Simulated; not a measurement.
# CaF2 (Fluorite, Fm-3m): lattice thermal conductivity

Wanted: κ(T), lifetimes and mean free paths for CaF2 (Fluorite).

What experiment has found for this phase:
- thermal conductivity 9.76 W/m/K near room temperature (given in “Predicting the lattice thermal conductivity of solids by solving the Boltzmann transport equation: AFLOW - AAPL an automated, accurate and efficient framework”, 2017, arXiv:1611.05481)

Main program and level: unnamed code; DFT LDA, scalar-relativistic, plane waves, PAW.

### 1. Set-up

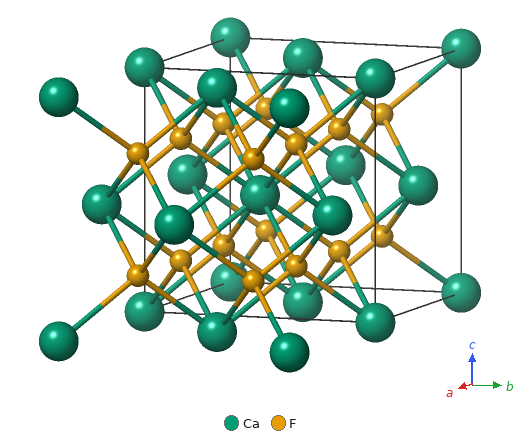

The starting structure, seen slightly off an axis (calcium teal, fluorine orange). 2×1×1 cells are drawn. This picture shows the conventional cell, with its axes. Some periodic images of atoms are drawn too.

### 2. A first coarse run

Before spending time, one coarse run tells the gap and the pressure of the starting cell.

input.yaml reads:

```yaml
crystal:
  lattice:
    - [0.0, 2.731, 2.731]
    - [2.731, 0.0, 2.731]
    - [2.731, 2.731, 0.0]
  atoms:
    - { symbol: Ca, position: [0.0, 0.0, 0.0] }
    - { symbol: F, position: [0.25, 0.25, 0.25] }
    - { symbol: F, position: [0.75, 0.75, 0.75] }
kpoints:
  mp_grid: { grid: [6, 6, 6] }
hamiltonian:
  xc: lda
scf:
  occupations: { method: gaussian, width: 0.1 }
output:
  forces: true
  stress: true
  eigenvalues: true
```

Command:

```sh
dft run input.yaml --threads 18 --pin off --max-ram 92160MiB --backend cuda --events-out ev --progress --plain --runs-dir out
```

Numbers of over 12 decimals in the logs are rounded to 6 here.

The log of the run:

```text
Engine: dft, aarch64-unknown-linux-gnu
Pseudopotentials: kind: paw
Pseudopotential: Ca, paw, valence charge 10, recommended cutoff 420 eV (normal), Ca.paw
Pseudopotential: F, paw, valence charge 7, recommended cutoff 420 eV (normal), F.paw
Functional definition: SPW92
  exchange = slater_x
  correlation = pw_c
device memory: the entry about to start is reckoned to put 0.7 GiB on a device that reports 182.5 GiB free
GPU FFT provider: cuFFT
GPU libraries: cuBLAS 13.8.1, cuFFT 12.4.0, cuSOLVER 12.3.2
GPU matrix products: emulated (plane waves: as basis.precision tells), large ones in fixed point in workspaces of 1.00 GiB
Crystal: 3 atoms, lattice volume = 40.738 Å³
Basis set: ecut = 420 eV, 821 PW (Γ)
Bands: 16, of which v1, the nominal top of the filled ones, is band 12 counted from 1 (11 counted from 0)
Symmetry: 48 space group operations
Space group: Fm-3m (ITA 225), of the structure as read, at distance tolerance 3.4e-5 Å
k-points: 16 of 216
Non-local potential: Ca, projectors of the file, l = 0: 3, l = 1: 2, l = 2: 2
Non-local potential: F, projectors of the file, l = 0: 2, l = 1: 2, l = 2: 1
PAW form: soft (Blöchl's): semilocal exchange-correlation on the pseudo side does not see the compensation charge
PAW frozen core: Ca, regenerated for the run's functional, and the local potential with it (the file was generated under x = pbe(κ = 0.804, μ = 0.219515), c = pbe(β = 0.066725))
PAW frozen core: F, regenerated for the run's functional, and the local potential with it (the file was generated under x = pbe(κ = 0.804, μ = 0.219515), c = pbe(β = 0.066725))
PAW one-centre angular grid: Ca, 110 points (default); XC on 64 Gauss nodes
PAW one-centre angular grid: F, 110 points (default); XC on 64 Gauss nodes
Initial density: superposition of atomic densities (neutral atoms: chi_scale 0, normalization atom), corrected by the library's trained network
Initial wavefunctions: pseudopotential atomic-orbital guess
GPU buffer pool allocated for 19683 grid points (all kernels)
GPU transforms: local potential and band sums: pruned to the plane-wave sphere, on 25×25×25
Functional: x = slater, c = lda
SCF iter   1: F=—  HF=-3366.626224 eV  |F-HF|=—  |Δ(HF+E_count)|=         —  Δρ=1.95e-2  dr2=1.12e-1  ethr=1.77e-3  ⟨swp⟩=6.1  Hψ=1468  notcnv=0
preconditioner: auto → none  [insulator: Δε(μ)=6.639 eV  Ē_g=17.980 eV  σ=0.100 eV  W_gap=1.00  n_scr=14 (ndim 8)  ℏωp=27.3 eV  f_vac=0.118  D(μ)=0.00/eV (n_scr^D=0)  ε∞_Penn≈3.3]
SCF iter   2: F=—  HF=-3366.599719 eV  |F-HF|=—  |Δ(HF+E_count)|=   2.65e-2  Δρ=1.09e-2  dr2=2.38e-2  ethr=4.66e-4  ⟨swp⟩=2.1  Hψ=611  notcnv=0
SCF iter   3: F=—  HF=-3366.592240 eV  |F-HF|=—  |Δ(HF+E_count)|=   7.48e-3  Δρ=1.97e-3  dr2=7.86e-4  ethr=9.90e-5  ⟨swp⟩=2.0  Hψ=424  notcnv=0
SCF iter   4: F=—  HF=-3366.592002 eV  |F-HF|=—  |Δ(HF+E_count)|=   2.38e-4  Δρ=4.36e-4  dr2=2.11e-5  ethr=3.28e-6  ⟨swp⟩=2.0  Hψ=428  notcnv=0
SCF iter   5: F=—  HF=-3366.591931 eV  |F-HF|=—  |Δ(HF+E_count)|=   7.09e-5  Δρ=3.08e-5  dr2=1.37e-7  ethr=8.81e-8  ⟨swp⟩=2.1  Hψ=369  notcnv=0
SCF iter   6: F=-3366.591931 eV  HF=-3366.591931 eV  |F-HF|=1.79e-9  |Δ(HF+E_count)|=   7.35e-9  Δρ=2.80e-6  dr2=2.26e-9  ethr=4.17e-10  ⟨swp⟩=5.1  Hψ=1290  notcnv=0
SCF 1 converged in 6 iterations: F = -3366.591931 eV  dr2 = 2.26e-9
  greatest PAW one-centre occupation: 0.996 electrons in one spin orbital (limit 2), on the Ca atom at site 0 (counted from 0), in its partial waves of l = 0
SCF converged after 6 iterations
Free energy (F): -3366.591931 eV
Harris-Foulkes:  -3366.591931 eV  (|F-HF|=1.79e-9)
Internal energy: -3366.591931 eV  (E = F + TS)
E sigma→0 (E₀):  -3366.591931 eV
Fermi energy:    6.353898 eV
--- Per-component energies (eV) ---
  E_band       = -193.090500
  E_kinetic    = 688.886178
  E_local      = -1787.313994  (includes V_loc(G=0)·N_el)
  E_nonlocal   = 218.035445
  E_hartree    = 630.499202
  E_xc         = -292.599887
  E_vxc        = -373.773583  (∫ρ·V_xc dr)
  E_paw        = -1191.222202  (= ΣΔE_a)
  E_vpaw       = -199.925531  (= ΣTr[D̂ρ^β])
  E_aug_tail   = 0.004021  (compensation charges beyond the density's cutoff)
  E_ewald      = -1633.390363
  E_core_change = 0.509669  (= ΣΔE_core)
  E_smearing   = -0.000000  (= −TS)
  E_closure    = -0.000000  (closes the sum)
  Σ components = -3366.591931   (vs F -3366.591931, Δ=0.00e0)
--- Forces (eV/Å), atoms counted from 1 ---
  atom   1  Ca    -0.00000000    -0.00000000    -0.00000000
  atom   2  F      0.00000000    -0.00000000     0.00000000
  atom   3  F      0.00000000     0.00000000    -0.00000000
  max |Σ_I F_I| component: 9.25e-18 eV/Å
--- Stress (GPa, compression-positive) ---
       -6.452573      -0.000000       0.000000
       -0.000000      -6.452573      -0.000000
       -0.000000      -0.000000      -6.452573
  P = ⅓ Tr σ = -6.4526 GPa (-64.526 kbar)
--- Band table (eV; the first three rows and the last of 16) ---
  k-point 0: bands = [... 8 lower, 0.7286, 2.6314, 2.6314, 2.6314, 9.8157, 11.9369, 11.9369, 14.0858]
  k-point 1: bands = [... 8 lower, 0.9525, 2.3168, 2.5039, 2.5039, 10.4972, 11.9931, 11.9931, 13.8407]
  k-point 2: bands = [... 8 lower, 1.3810, 1.8090, 2.2216, 2.2216, 11.7575, 12.1036, 12.1036, 13.5616]
  k-point 15: bands = [... 8 lower, 1.5100, 2.1624, 2.5775, 2.8277, 11.0086, 12.5047, 12.6530, 13.0878]
```

Elapsed: 1.3 s, on 1 × NVIDIA GB200 with 18 threads of Arm Neoverse V2, shared host; peak memory 0.95 GiB.

In the SCF lines HF is the Harris–Foulkes energy and dr2 the Hartree energy of the density residual, in eV; the loop may stop once dr2 is under the threshold and the program's other checks hold. Hψ counts applications of the Hamiltonian.

Numbers from this step:

| Quantity | Value |
| --- | --- |
| pressure | -6.453 GPa |
| gap on the k-mesh | 6.925 eV |
| volume per atom | 13.58 Å³/atom |

The start is under -6.5 GPa at this level and looks like an insulator or semiconductor on this mesh.

### 3. Finding the static equilibrium

The vibrations must be taken about the equilibrium of this functional, not about the starting cell, so the structure is relaxed.

input.yaml, the sections that differ from step 2:

```yaml
kpoints:
  mp_grid: { grid: [8, 8, 8] }
scf:
  occupations: { method: gaussian, width: 0.02 }
relax:
  adjacent_minimum: "off"
  f_tol: 0.005
  max_steps: 80
  cell: { stress_tol: 0.05 }
# crystal, hamiltonian, output: as in step 2
```

The log of the run:

```text
[...]
Crystal: 3 atoms, lattice volume = 40.738 Å³
Basis set: ecut = 420 eV, 821 PW (Γ)
Bands: 16, of which v1, the nominal top of the filled ones, is band 12 counted from 1 (11 counted from 0)
Symmetry: 48 space group operations
[...]
k-points: 29 of 512
[...]
SCF iter   1: F=—  HF=-3366.626168 eV  |F-HF|=—  |Δ(HF+E_count)|=         —  Δρ=1.95e-2  dr2=1.12e-1  ethr=1.77e-3  ⟨swp⟩=6.9  Hψ=2823  notcnv=0
[...]
SCF iter   2: F=—  HF=-3366.599587 eV  |F-HF|=—  |Δ(HF+E_count)|=   2.66e-2  Δρ=1.09e-2  dr2=2.35e-2  ethr=4.65e-4  ⟨swp⟩=2.0  Hψ=1107  notcnv=0
[...]
SCF iter   6: F=-3366.591874 eV  HF=-3366.591874 eV  |F-HF|=2.98e-9  |Δ(HF+E_count)|=   7.76e-9  Δρ=3.45e-6  dr2=3.42e-9  ethr=4.17e-10  ⟨swp⟩=5.1  Hψ=2341  notcnv=0
SCF 1 converged in 6 iterations: F = -3366.591874 eV  dr2 = 3.42e-9
[...]
relax step   1: F+E_penalty+E_count = -3366.59187441 eV  Δ(F+E_penalty+E_count) = +0.000e0 eV  max|allowed force component| = 6.168e-18 eV/Å  Δτ_max = 0.0000 Å  P = -6.453 GPa  Ω = 40.738 Å³  (6 SCF iters, dr2 threshold 1.00e-7 eV, accepted)
[...]
Crystal: 3 atoms, lattice volume = 38.194 Å³
Basis set: ecut = 420 eV, 725 PW (Γ)
[...]
iter 1 solved again at ethr=6.03e-5 eV; its pass at ethr=3.10e-3 eV (dr2=1.45e-2 eV) is discarded
[...]
SCF iter   2: F=—  HF=-3366.664618 eV  |F-HF|=—  |Δ(HF+E_count)|=   5.57e-3  Δρ=3.79e-3  dr2=2.77e-3  ethr=6.03e-5  ⟨swp⟩=2.9  Hψ=1010  notcnv=0
[...]
SCF iter   6: F=-3366.663766 eV  HF=-3366.663766 eV  |F-HF|=2.97e-9  |Δ(HF+E_count)|=   1.31e-7  Δρ=3.19e-6  dr2=3.16e-9  ethr=9.76e-10  ⟨swp⟩=1.9  Hψ=1482  notcnv=0
SCF 2 converged in 6 iterations: F = -3366.663766 eV  dr2 = 3.16e-9
relax step   2: F+E_penalty+E_count = -3366.66376599 eV  Δ(F+E_penalty+E_count) = -7.189e-2 eV  max|allowed force component| = 1.850e-17 eV/Å  Δτ_max = 0.0000 Å  P = -0.613 GPa  Ω = 38.194 Å³  energy of the carried Pulay correction = +1.343e-2 eV  (6 SCF iters, dr2 threshold 3.00e-7 eV, accepted)
[...]
Crystal: 3 atoms, lattice volume = 37.945 Å³
[...]
SCF 3 converged in 4 iterations: F = -3366.665556 eV  dr2 = 2.36e-7
relax step   3: F+E_penalty+E_count = -3366.66555644 eV  Δ(F+E_penalty+E_count) = -1.790e-3 eV  max|allowed force component| = 4.549e-17 eV/Å  Δτ_max = 0.0000 Å  P = +0.062 GPa  Ω = 37.945 Å³  energy of the carried Pulay correction = +1.479e-2 eV  (4 SCF iters, dr2 threshold 3.00e-7 eV, accepted)
[...]
relax step   4: F+E_penalty+E_count = -3366.66543724 eV  Δ(F+E_penalty+E_count) = +1.192e-4 eV  max|allowed force component| = 3.392e-17 eV/Å  Δτ_max = 0.0000 Å  P = +0.000 GPa  Ω = 37.968 Å³  energy of the carried Pulay correction = +1.467e-2 eV  (4 SCF iters, dr2 threshold 9.47e-9 eV, accepted)
[...]
relax step   5: F+E_penalty+E_count = -3366.65555058 eV  Δ(F+E_penalty+E_count) = +9.887e-3 eV  max|allowed force component| = 4.395e-17 eV/Å  Δτ_max = 0.0000 Å  P = -0.528 GPa  Ω = 37.968 Å³  stress off target by 5.28e-1 GPa  SCF on the basis re-selected at this cell (its energy is not comparable with the rows above)  (6 SCF iters)
[...]
relax step   6: F+E_penalty+E_count = -3366.65691778 eV  Δ(F+E_penalty+E_count) = -1.367e-3 eV  max|allowed force component| = 2.544e-17 eV/Å  Δτ_max = 0.0000 Å  P = +0.016 GPa  Ω = 37.773 Å³  energy of the carried Pulay correction = +1.056e-3 eV  (4 SCF iters, dr2 threshold 3.00e-7 eV, accepted)
[...]
SCF iter   1: F=—  HF=-3366.656065 eV  |F-HF|=—  |Δ(HF+E_count)|=         —  Δρ=4.91e-5  dr2=2.06e-7  ethr=2.16e-7  ⟨swp⟩=3.0  Hψ=4025  notcnv=0
[...]
SCF iter   2: F=—  HF=-3366.656054 eV  |F-HF|=—  |Δ(HF+E_count)|=   1.15e-5  Δρ=2.12e-5  dr2=5.97e-8  ethr=8.60e-10  ⟨swp⟩=2.0  Hψ=783  notcnv=0
[...]
SCF iter   5: F=-3366.656054 eV  HF=-3366.656054 eV  |F-HF|=4.09e-12  |Δ(HF+E_count)|=  4.55e-11  Δρ=2.76e-7  dr2=7.02e-12  ethr=1.00e-12  ⟨swp⟩=5.5  Hψ=1960  notcnv=0
SCF 7 converged in 5 iterations: F = -3366.656054 eV  dr2 = 7.02e-12
relax step   7: F+E_penalty+E_count = -3366.65605377 eV  Δ(F+E_penalty+E_count) = +8.640e-4 eV  max|allowed force component| = 1.696e-17 eV/Å  Δτ_max = 0.0000 Å  P = -0.014 GPa  Ω = 37.773 Å³  stress off target by 1.44e-2 GPa  SCF on the basis re-selected at this cell (its energy is not comparable with the rows above)  (5 SCF iters)
basis re-selected at this cell: Δ(F+E_penalty+E_count) = +8.640e-4 eV, ΔP = -0.031 GPa vs the last step (what re-selecting the basis moved, of the pressure what is left beyond the Pulay correction that the steps carried, after the strain that the cell walked since its last selection, with what the two solves' SCF thresholds leave and, on support functions, any second-order correction that the steps lacked; it is no m [...]
SCF converged after 5 iterations
Free energy (F): -3366.656054 eV
[...]
Internal energy: -3366.656054 eV  (E = F + TS)
E sigma→0 (E₀):  -3366.656054 eV
Fermi energy:    7.343443 eV
[...]
--- Stress (GPa, compression-positive) ---
       -0.014408      -0.000000      -0.000000
       -0.000000      -0.014408      -0.000000
       -0.000000      -0.000000      -0.014408
  P = ⅓ Tr σ = -0.0144 GPa (-0.144 kbar)
--- Band table (eV; the first three rows and the last of 29) ---
  k-point 0: bands = [... 8 lower, 1.2400, 3.3821, 3.3821, 3.3821, 11.0337, 12.9762, 12.9762, 15.4554]
  k-point 1: bands = [... 8 lower, 1.3979, 3.1770, 3.3001, 3.3001, 11.4520, 13.0179, 13.0179, 15.2835]
  k-point 2: bands = [... 8 lower, 1.7685, 2.7503, 3.0965, 3.0965, 12.3735, 13.1149, 13.1149, 15.0017]
  k-point 28: bands = [... 8 lower, 2.5109, 2.5109, 3.3296, 3.5501, 12.0929, 13.6721, 13.9737, 13.9737]
--- Relaxed structure (5 steps of the walk, 5 accepted, 2 SCFs on fresh bases) ---
  F+E_penalty+E_count = -3366.65605377 eV   max|allowed force component| = 1.696e-17 eV/Å   (the final SCF, on the basis selected at the relaxed cell)
  cell:  # Å, volume = 37.7734 Å³
    - [0, 2.663087, 2.663087]
    - [2.663087, 0, 2.663087]
    - [2.663087, 2.663087, 0]
  atoms:
    - { symbol: Ca, position: [0, 0, 0] }
    - { symbol: F, position: [0.25, 0.25, 0.25] }
    - { symbol: F, position: [0.75, 0.75, 0.75] }
```

Elapsed: 3.6 s, on 1 × NVIDIA GB200 with 18 threads; peak memory 0.98 GiB; 6.6 s of CPU time.

The steps of the relaxation:

| step | energy less that of the first step (eV) | largest force component (eV/Å) | pressure (GPa) | volume (Å³) |
| --- | --- | --- | --- | --- |
| 1 | 0.0000 | 0.0000 | -6.45 | 40.74 |
| 2 | -0.0719 | 0.0000 | -0.61 | 38.19 |
| 3 | -0.0737 | 0.0000 | 0.06 | 37.95 |
| 4 | -0.0736 | 0.0000 | 0.00 | 37.97 |
| 5 | -0.0637 | 0.0000 | -0.53 | 37.97 |
| 6 | -0.0650 | 0.0000 | 0.02 | 37.77 |
| 7* | -0.0642 | 0.0000 | -0.01 | 37.77 |

Relaxation steps marked * repeat the geometry before them on a plane-wave basis chosen anew for their cell, so energy and pressure can jump there. The log counts 2 steps on a newly chosen plane-wave basis, not all of them marked here; energy and pressure can jump at such steps.

The run keeps the 48 symmetry operations that it works with, so distortions that break them were not tested.

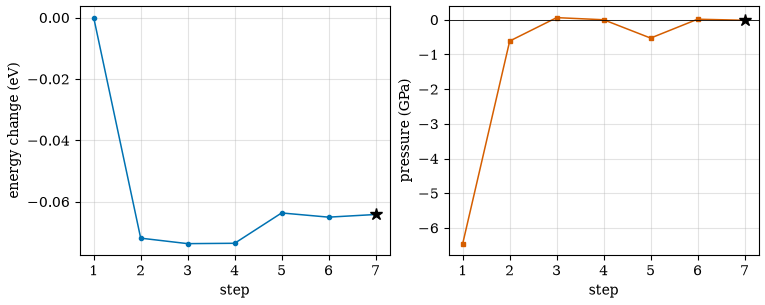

Energy and pressure along the relaxation. Stars mark steps on a basis chosen anew.

| conventional cell, symmetrised | before | after | change |
| --- | --- | --- | --- |
| a (Å) | 5.462 | 5.326 | -2.5 % |
| b (Å) | 5.462 | 5.326 | -2.5 % |
| c (Å) | 5.462 | 5.326 | -2.5 % |
| volume (Å³/atom) | 13.58 | 12.59 | -7.3 % |

Final coordinates:

```xyz
3
Lattice="0.0000 2.6631 2.6631 2.6631 0.0000 2.6631 2.6631 2.6631 0.0000" Properties=species:S:1:pos:R:3 pbc="T T T"
Ca    0.0000    0.0000    0.0000
F     1.3315    1.3315    1.3315
F     3.9946    3.9946    3.9946
```

This step gave:

```
pressure          : -0.01441 GPa
gap on the k-mesh : 7.381 eV
volume per atom   : 12.59 Å³/atom
```

The relaxation ends with a pressure of -0.01 GPa.

### 4. Tight relaxation

The relaxation is repeated with tighter thresholds on force and stress, since phonons are sensitive to what is left; a change of mesh or smearing in the input moves the cell too.

input.yaml, the sections that differ from step 3:

```yaml
crystal:
  lattice:
    - [0.0, 2.6630867624, 2.6630867624]
    - [2.6630867624, 0.0, 2.6630867624]
    - [2.6630867624, 2.6630867624, 0.0]
  atoms:
    - { symbol: Ca, position: [0.0, 0.0, 0.0] }
    - { symbol: F, position: [0.25, 0.25, 0.25] }
    - { symbol: F, position: [0.75, 0.75, 0.75] }
scf:
  occupations: { method: fixed }
relax:
  adjacent_minimum: "off"
  f_tol: 0.001
  max_steps: 60
  cell: { stress_tol: 0.01 }
# kpoints, hamiltonian, output: as in step 3
```

The log of the run:

```text
[...]
GPU FFT provider: cuFFT
GPU libraries: cuBLAS 13.8.1, cuFFT 12.4.0, cuSOLVER 12.3.2
[...]
Crystal: 3 atoms, lattice volume = 37.773 Å³
Basis set: ecut = 420 eV, 725 PW (Γ)
Bands: 16, of which v1, the nominal top of the filled ones, is band 12 counted from 1 (11 counted from 0)
Symmetry: 48 space group operations
[...]
k-points: 29 of 512
[...]
k-point 28: bands = [... 8 lower, 2.5119, 2.5119, 3.3307, 3.5512, 12.0944, 13.6738, 13.9756, 13.9756]
--- Relaxed structure (2 steps of the walk, 2 accepted, 1 SCFs on fresh bases) ---
[...]
cell:  # Å, volume = 37.7693 Å³
    - [0, 2.662991, 2.662991]
    - [2.662991, 0, 2.662991]
    - [2.662991, 2.662991, 0]
  atoms:
    - { symbol: Ca, position: [0, 0, 0] }
    - { symbol: F, position: [0.25, 0.25, 0.25] }
    - { symbol: F, position: [0.75, 0.75, 0.75] }
[key lines of the parts left out:]
SCF converged after 5 iterations
Free energy (F): -3366.656076 eV
Fermi energy:    3.654223 eV
P = ⅓ Tr σ = -0.0034 GPa (-0.034 kbar)
```

Elapsed: 2.1 s, on 1 × NVIDIA GB200 with 18 threads; peak memory 0.98 GiB; 3.2 s of CPU time.

Little changed from the start: no atom moved by 0.005 Å and no cell edge by 0.1 %.

This step gave:

| Quantity | Value |
| --- | --- |
| pressure | -0.003387 GPa |

The residual pressure is -0.0034 GPa, small enough for phonons.

### 5. An input with a fault

This input was changed on purpose, to see how the program answers.

input.yaml reads:

```yaml
crystal:
  lattice:
    - [0.0, 2.6629909465, 2.6629909465]
    - [2.6629909465, 0.0, 2.6629909465]
    - [2.6629909465, 2.6629909465, 0.0]
  atoms:
    - { symbol: Ca, position: [0.0, 0.0, 0.0] }
    - { symbol: F, position: [0.25, 0.25, 0.25] }
    - { symbol: F, position: [0.75, 0.75, 0.75] }
kpoints:
  mp_grid: { grid: [6, 6, 6] }
hamiltonian:
  xc: lda
scf:
  occupations: { method: fixed }
  max_iter: 50
output:
  eigenvalues: true
phonons:
  supercell: [2, 2, 2]
  dielectric: false
  third_order: { supercell: [2, 2, 2], pair_cutoff: 2.456 }
  lattice_thermal_conductivity:
    qmesh: [11, 11, 11]
    temperatures: [300]
    isotope_mass_variance: [{ species: Ca, variance: 0.0002976 }, { species: F, variance: 0.0 }]
    delta_function: { method: gaussian }
```

The log of the run:

```text
Error: invalid value for `phonons.lattice_thermal_conductivity.delta_function.standard_deviation`: required by method: gaussian — the width has no default, since the result must be converged in it; set standard_deviation (e.g. 0.4 meV), or use method: tetrahedron, which has no width
```

The job ended after 0.02 s (18 threads; peak memory 0.035 GiB).

The program refused the input before any cycle.

The program's message: “Error: invalid value for `phonons.lattice_thermal_conductivity.delta_function.standard_deviation`: required by method: gaussian — the width has no default, since the result must be converged in it; se …”

The fault put into the input: a Gaussian without its width.

(Continued in part 2 of 2.)

[Logs are printed without paths, hosts, clocks, repeated set-up lines and the standing remarks that a program may print on its own settings, such as how far it seeks lower states.]

[Hosts, paths, dates, database ids (printed as entryN), source tags and the programs' standing remarks are cut or masked in the printed files.]

[A step with changed settings may run another functional than the one named; its input shows which.]
